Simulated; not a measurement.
# C₂H₁₁NSi₂: a spread of methods and bases

Aim: run C₂H₁₁NSi₂ under a spread of inputs, and see what each costs and gives.

Program: an electronic-structure code, Gaussian basis. Level of theory: the settings change from run to run. These are calculated values, not measurements.

**1. The geometry**

The structure was relaxed beforehand with PBE0-D4 in a triple-zeta def2 set.

16 atoms, charge 0, spin multiplicity 1.

Atoms are counted from 1 here; the program's logs count them from 0.

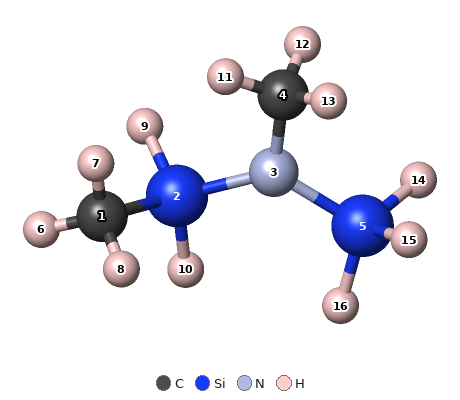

The structure; carbon dark grey, silicon blue, nitrogen light blue, hydrogen pink; atoms are numbered from 1 in the order of the file.

As a file:

```xyz
16
C2H11NSi2
C    -0.2150    0.5471   -2.2943
Si   -0.9256    0.6505   -0.5708
N     0.0607   -0.1621    0.5955
C     0.1643   -1.6158    0.4937
Si    0.7887    0.5670    1.9773
H    -0.8777    1.0481   -3.0054
H    -0.1020   -0.4891   -2.6226
H     0.7649    1.0277   -2.3408
H    -2.2896    0.0425   -0.5938
H    -1.0369    2.0682   -0.1397
H     0.0087   -1.9520   -0.5357
H    -0.5722   -2.1292    1.1233
H     1.1603   -1.9609    0.7912
H     0.1312    0.1521    3.2511
H     2.2145    0.1418    2.0725
H     0.7026    2.0416    1.8430
```

**2. BHLYP/def2-SVPD**

Options: a point charge of 1.00 e beside it.

File in.yaml:

```yaml
crystal:
  periodic: [false, false, false]
  atoms:
    - {symbol: C, position_ang: [-0.214966, 0.547106, -2.294279]}
    - {symbol: Si, position_ang: [-0.925575, 0.650467, -0.570766]}
    - {symbol: N, position_ang: [0.060737, -0.162074, 0.595466]}
    - {symbol: C, position_ang: [0.164289, -1.615831, 0.493730]}
    - {symbol: Si, position_ang: [0.788728, 0.566957, 1.977259]}
    - {symbol: H, position_ang: [-0.877683, 1.048129, -3.005438]}
    - {symbol: H, position_ang: [-0.101997, -0.489115, -2.622637]}
    - {symbol: H, position_ang: [0.764915, 1.027731, -2.340761]}
    - {symbol: H, position_ang: [-2.289550, 0.042536, -0.593757]}
    - {symbol: H, position_ang: [-1.036872, 2.068220, -0.139697]}
    - {symbol: H, position_ang: [0.008734, -1.952046, -0.535706]}
    - {symbol: H, position_ang: [-0.572222, -2.129194, 1.123283]}
    - {symbol: H, position_ang: [1.160266, -1.960885, 0.791162]}
    - {symbol: H, position_ang: [0.131183, 0.152058, 3.251065]}
    - {symbol: H, position_ang: [2.214499, 0.141766, 2.072502]}
    - {symbol: H, position_ang: [0.702612, 2.041574, 1.842974]}
basis:
  gaussian: {orbitals: def2-SVPD, point_charges: [{charge: 1.00, position_ang: [7.176, -0.670, 0.210]}]}
hamiltonian: {xc: {name: BHLYP}}
```

Command:

```sh
> dft run in.yaml --threads 2 --pin off --events-out ev --progress --plain --max-ram 32768MiB --backend cpu
```

Output:

```text
Functional definition: BHLYP
  name "BHLYP"
  cite "Becke, J. Chem. Phys. 98, 1372 (1993) doi:10.1063/1.464304"
  cite "Becke, Phys. Rev. A 38, 3098 (1988) doi:10.1103/PhysRevA.38.3098"
  cite "Lee, Yang & Parr, Phys. Rev. B 37, 785 (1988) doi:10.1103/PhysRevB.37.785"
  parameter a = 0.5
  exchange = (1 - a)*b88_x + a*exact_x
  correlation = lyp_c
1833 factors; their error is unknown
mean field evaluation 1: about -19483.9248 eV, gradient 5.1e1 eV
mean field evaluation 2: about -19483.4597 eV, gradient 5.2e1 eV
mean field evaluation 4: about -19489.7168 eV, gradient 2.3e0 eV
mean field evaluation 8: about -19489.7303 eV, gradient 5.2e-2 eV
mean field evaluation 16: about -19490.0096 eV, gradient 2.4e-5 eV
mean field -19490.00961184 eV, -716.2446424320 hartree, gradient 2.4e-5 eV, S^2 0.000000; 0 other end points of the search recorded, 0 dependent functions left out
reference -19490.00983855 eV, -716.2446507636 hartree; 29, 29 occupied and 167, 167 virtual orbitals, 1833 factors
Total energy: -19490.00983855 eV, -716.2446507636 hartree
```

Wall time 4 s (2 threads of AMD EPYC 7R13, shared host); peak memory 0.45 GiB.

**3. BLYP/6-31++G****

Set apart from the defaults: charge -1, multiplicity 2, D3(BJ) dispersion.

in.yaml: that of step 2 with these lines changed.

```diff
@@ -20,3 +20,5 @@
 basis:
-  gaussian: {orbitals: def2-SVPD, point_charges: [{charge: 1.00, position_ang: [7.176, -0.670, 0.210]}]}
-hamiltonian: {xc: {name: BHLYP}}
+  gaussian: {orbitals: "6-31++G**"}
+total_charge: -1
+magnetization: {spin_polarized: true, initial_magnetization: 1}
+hamiltonian: {xc: {name: BLYP}, dispersion: d3bj}
```

The command is unchanged.

Output (excerpt; [...] marks lines left out):

```text
Functional definition: BLYP
  name "BLYP"
  cite "Becke, Phys. Rev. A 38, 3098 (1988) doi:10.1103/PhysRevA.38.3098"
  cite "Lee, Yang & Parr, Phys. Rev. B 37, 785 (1988) doi:10.1103/PhysRevB.37.785"
[...]
1744 factors; their error is unknown
[...]
mean field -19495.85023303 eV, -716.4592813018 hartree, gradient 1.3e-5 eV, S^2 0.750062; 10 other end points of the search recorded, 0 dependent functions left out
reference -19495.85057753 eV, -716.4592939621 hartree; 30, 29 occupied and 139, 140 virtual orbitals, 1744 factors
Total energy: -19496.67931112 eV, -716.4897493600 hartree
```

Run time: 30 s. Hardware: 2 threads of AMD EPYC 7R13, shared host; peak memory 0.61 GiB.

⟨S²⟩ 0.750.

**4. r2SCAN50/aug-pcseg-2**

Set apart from the defaults: density fitting with cc-pVTZ-jkfit, a grid of angular degree 47, D3(BJ) dispersion.

in.yaml: that of step 3 with these lines changed.

```diff
@@ -20,5 +20,4 @@
 basis:
-  gaussian: {orbitals: "6-31++G**"}
-total_charge: -1
-magnetization: {spin_polarized: true, initial_magnetization: 1}
-hamiltonian: {xc: {name: BLYP}, dispersion: d3bj}
+  gaussian: {orbitals: aug-pcseg-2, fitting: {mean_field: cc-pVTZ-jkfit}, final_grid: {core_spheres: 20, valence_spheres: 16, degree: 47}}
+hamiltonian: {xc: {name: r2SCAN50}, dispersion: d3bj}
+output: {forces: true}
```

Command:

```sh
> dft run in.yaml --threads 2 --pin off --events-out ev --progress --plain --max-ram 32768MiB --backend cuda --devices 0, --max-vram 18GiB
```

Output (excerpt; [...] marks lines left out):

```text
Warning: the engine holds no damping parameters fitted to this dispersion correction and functional, so the run takes those fitted to r2scan50 beside the three-body term, which d3bj leaves out (hamiltonian.dispersion, under Limitations)
Functional definition: r2SCAN50
  name "r2SCAN50"
  cite "Bursch, Neugebauer, Ehlert & Grimme, J. Chem. Phys. 156, 134105 (2022) doi:10.1063/5.0086040"
  cite "Furness, Kaplan, Ning, Perdew & Sun, J. Phys. Chem. Lett. 11, 8208 (2020) doi:10.1021/acs.jpclett.0c02405"
  cite "Furness, Kaplan, Ning, Perdew & Sun, J. Phys. Chem. Lett. 11, 9248 (2020) doi:10.1021/acs.jpclett.0c03077"
  parent r2scan
[...]
809 factors; integrals over basis functions are off by at most 8.2e-1 eV
[...]
mean field -19497.30848814 eV, -716.5128711888 hartree, gradient 3.6e-5 eV, S^2 0.000000; 0 other end points of the search recorded, 0 dependent functions left out
[...]
reference -19497.30850460 eV, -716.5128717937 hartree; 29, 29 occupied and 462, 462 virtual orbitals, 809 factors
[...]
Atom 5 at    -0.877683     1.048129    -3.005438 Å, force     0.207759    -0.154834     0.223160 eV/Å
Atom 6 at    -0.101997    -0.489115    -2.622637 Å, force    -0.034529     0.321835     0.109268 eV/Å
Atom 7 at     0.764915     1.027731    -2.340761 Å, force    -0.306256    -0.150367     0.014189 eV/Å
Atom 8 at    -2.289550     0.042536    -0.593757 Å, force     0.216140     0.088262     0.005235 eV/Å
Atom 9 at    -1.036872     2.068220    -0.139697 Å, force     0.017411    -0.217449    -0.069928 eV/Å
Atom 10 at     0.008734    -1.952046    -0.535706 Å, force     0.049061     0.122281     0.337845 eV/Å
Atom 11 at    -0.572222    -2.129194     1.123283 Å, force     0.246405     0.191350    -0.212024 eV/Å
Atom 12 at     1.160266    -1.960885     0.791162 Å, force    -0.332295     0.126438    -0.099356 eV/Å
Atom 13 at     0.131183     0.152058     3.251065 Å, force     0.096817     0.060354    -0.212191 eV/Å
Atom 14 at     2.214499     0.141766     2.072502 Å, force    -0.230833     0.068153    -0.019620 eV/Å
Atom 15 at     0.702612     2.041574     1.842974 Å, force     0.014844    -0.232733     0.020992 eV/Å
Dipole moment:     0.051803    -0.174268    -0.172493 e Å
```

Wall time 4.5 s (1 × H100 (card shared with other runs) with 2 threads of AMD EPYC 7R13, shared host); peak host memory 1.1 GiB.

Largest force 0.377 eV/Å, dipole 1.20 D.

**5. B3LYP/ANO-RCC-VTZP**

Options: charge -1, multiplicity 2, coordinates scaled by 0.92.

File in.yaml:

```yaml
crystal:
  periodic: [false, false, false]
  atoms:
    - {symbol: C, position_ang: [-0.197768, 0.503337, -2.110737]}
    - {symbol: Si, position_ang: [-0.851529, 0.598430, -0.525105]}
    - {symbol: N, position_ang: [0.055878, -0.149108, 0.547829]}
    - {symbol: C, position_ang: [0.151145, -1.486565, 0.454232]}
    - {symbol: Si, position_ang: [0.725630, 0.521601, 1.819078]}
    - {symbol: H, position_ang: [-0.807468, 0.964278, -2.765003]}
    - {symbol: H, position_ang: [-0.093838, -0.449986, -2.412826]}
    - {symbol: H, position_ang: [0.703722, 0.945513, -2.153500]}
    - {symbol: H, position_ang: [-2.106386, 0.039133, -0.546257]}
    - {symbol: H, position_ang: [-0.953922, 1.902762, -0.128521]}
    - {symbol: H, position_ang: [0.008036, -1.795883, -0.492850]}
    - {symbol: H, position_ang: [-0.526444, -1.958858, 1.033421]}
    - {symbol: H, position_ang: [1.067445, -1.804014, 0.727869]}
    - {symbol: H, position_ang: [0.120688, 0.139893, 2.990980]}
    - {symbol: H, position_ang: [2.037339, 0.130425, 1.906702]}
    - {symbol: H, position_ang: [0.646403, 1.878248, 1.695536]}
basis:
  gaussian: {orbitals: ANO-RCC-VTZP}
total_charge: -1
magnetization: {spin_polarized: true, initial_magnetization: 1}
hamiltonian: {xc: {name: B3LYP}}
output: {forces: true}
```

The command is unchanged.

Output (excerpt; [...] marks lines left out):

```text
Functional definition: B3LYP
  name "B3LYP"
  cite "Stephens, Devlin, Chabalowski & Frisch, J. Phys. Chem. 98, 11623 (1994) doi:10.1021/j100096a001"
  cite "Becke, Phys. Rev. A 38, 3098 (1988) doi:10.1103/PhysRevA.38.3098"
  cite "Lee, Yang & Parr, Phys. Rev. B 37, 785 (1988) doi:10.1103/PhysRevB.37.785"
  cite "Vosko, Wilk & Nusair, Can. J. Phys. 58, 1200 (1980) doi:10.1139/p80-159"
[...]
2024 factors; their error is unknown
[...]
mean field -19534.57709314 eV, -717.8824671609 hartree, gradient 1.2e-5 eV, S^2 0.750058; 10 other end points of the search recorded, 0 dependent functions left out
[...]
reference -19534.57735294 eV, -717.8824767086 hartree; 30, 29 occupied and 282, 283 virtual orbitals, 2024 factors
Total energy: -19534.57735294 eV, -717.8824767086 hartree
Relativity: scalar
[...]
Atom 6 at    -0.093838    -0.449986    -2.412826 Å, force     0.409664    -3.422710    -1.197859 eV/Å
Atom 7 at     0.703722     0.945513    -2.153500 Å, force     3.288824     1.589788    -0.249694 eV/Å
Atom 8 at    -2.106386     0.039133    -0.546257 Å, force    -2.575374    -1.009506     0.025695 eV/Å
Atom 9 at    -0.953922     1.902762    -0.128521 Å, force    -0.374263     2.678483     0.781513 eV/Å
Atom 10 at     0.008036    -1.795883    -0.492850 Å, force    -0.452033    -1.494478    -3.390224 eV/Å
Atom 11 at    -0.526444    -1.958858     1.033421 Å, force    -2.416263    -1.972550     2.062136 eV/Å
Atom 12 at     1.067445    -1.804014     0.727869 Å, force     3.332583    -1.507795     0.921667 eV/Å
Atom 13 at     0.120688     0.139893     2.990980 Å, force    -1.169896    -0.714381     2.461335 eV/Å
Atom 14 at     2.037339     0.130425     1.906702 Å, force     2.629740    -0.695421     0.333645 eV/Å
Atom 15 at     0.646403     1.878248     1.695536 Å, force    -0.076684     2.863237    -0.074928 eV/Å
Dipole moment:    -0.334221     0.521953     0.758145 e Å
```

Wall time 12 s (1 × H100 (card shared with other runs) with 2 threads of AMD EPYC 7R13, shared host); peak host memory 1.2 GiB.

Largest force 3.772 eV/Å, ⟨S²⟩ 0.750.

**6. SVWN5/def2-mTZVP**

File in.yaml:

```yaml
crystal:
  periodic: [false, false, false]
  atoms:
    - {symbol: C, position_ang: [-0.214966, 0.547106, -2.294279]}
    - {symbol: Si, position_ang: [-0.925575, 0.650467, -0.570766]}
    - {symbol: N, position_ang: [0.060737, -0.162074, 0.595466]}
    - {symbol: C, position_ang: [0.164289, -1.615831, 0.493730]}
    - {symbol: Si, position_ang: [0.788728, 0.566957, 1.977259]}
    - {symbol: H, position_ang: [-0.877683, 1.048129, -3.005438]}
    - {symbol: H, position_ang: [-0.101997, -0.489115, -2.622637]}
    - {symbol: H, position_ang: [0.764915, 1.027731, -2.340761]}
    - {symbol: H, position_ang: [-2.289550, 0.042536, -0.593757]}
    - {symbol: H, position_ang: [-1.036872, 2.068220, -0.139697]}
    - {symbol: H, position_ang: [0.008734, -1.952046, -0.535706]}
    - {symbol: H, position_ang: [-0.572222, -2.129194, 1.123283]}
    - {symbol: H, position_ang: [1.160266, -1.960885, 0.791162]}
    - {symbol: H, position_ang: [0.131183, 0.152058, 3.251065]}
    - {symbol: H, position_ang: [2.214499, 0.141766, 2.072502]}
    - {symbol: H, position_ang: [0.702612, 2.041574, 1.842974]}
basis:
  gaussian: {orbitals: def2-mTZVP}
hamiltonian: {xc: {name: SVWN5}}
output: {forces: true}
```

Command:

```sh
> dft run in.yaml --threads 2 --pin off --events-out ev --progress --plain --max-ram 32768MiB --backend cpu
```

Output (excerpt; [...] marks lines left out):

```text
Functional definition: SVWN5
  name "SVWN5"
  cite "Dirac, Proc. Camb. Phil. Soc. 26, 376 (1930) doi:10.1017/S0305004100016108"
  cite "Slater, Phys. Rev. 81, 385 (1951) doi:10.1103/PhysRev.81.385"
  cite "Vosko, Wilk & Nusair, Can. J. Phys. 58, 1200 (1980) doi:10.1139/p80-159"
[...]
1418 factors; their error is unknown
[...]
mean field -19403.72441591 eV, -713.0737199680 hartree, gradient 4.1e-5 eV, S^2 0.000000; 0 other end points of the search recorded, 0 dependent functions left out
[...]
reference -19403.72446518 eV, -713.0737217785 hartree; 29, 29 occupied and 105, 105 virtual orbitals, 1418 factors
Total energy: -19403.72446518 eV, -713.0737217785 hartree
Atom 0 at    -0.214966     0.547106    -2.294279 Å, force    -0.163026     0.016078     0.419478 eV/Å
Atom 1 at    -0.925575     0.650467    -0.570766 Å, force     0.151341    -0.058844    -0.202575 eV/Å
[...]
Atom 6 at    -0.101997    -0.489115    -2.622637 Å, force     0.038449    -0.278279    -0.117585 eV/Å
Atom 7 at     0.764915     1.027731    -2.340761 Å, force     0.254867     0.122452    -0.026265 eV/Å
Atom 8 at    -2.289550     0.042536    -0.593757 Å, force    -0.182564    -0.089147    -0.005636 eV/Å
Atom 9 at    -1.036872     2.068220    -0.139697 Å, force     0.000329     0.186333     0.078881 eV/Å
Atom 10 at     0.008734    -1.952046    -0.535706 Å, force    -0.036211    -0.109460    -0.315415 eV/Å
Atom 11 at    -0.572222    -2.129194     1.123283 Å, force    -0.215330    -0.156014     0.185513 eV/Å
Atom 12 at     1.160266    -1.960885     0.791162 Å, force     0.296156    -0.107484     0.075887 eV/Å
Atom 13 at     0.131183     0.152058     3.251065 Å, force    -0.077500    -0.053672     0.185230 eV/Å
Atom 14 at     2.214499     0.141766     2.072502 Å, force     0.193423    -0.067646     0.013003 eV/Å
Atom 15 at     0.702612     2.041574     1.842974 Å, force    -0.022708     0.198401    -0.032174 eV/Å
Dipole moment:     0.056113    -0.167813    -0.163442 e Å
```

It took 1.7 s on 2 threads of AMD EPYC 7R13, shared host.

Largest force 0.609 eV/Å, dipole 1.16 D.

[end of part 1 of 2]
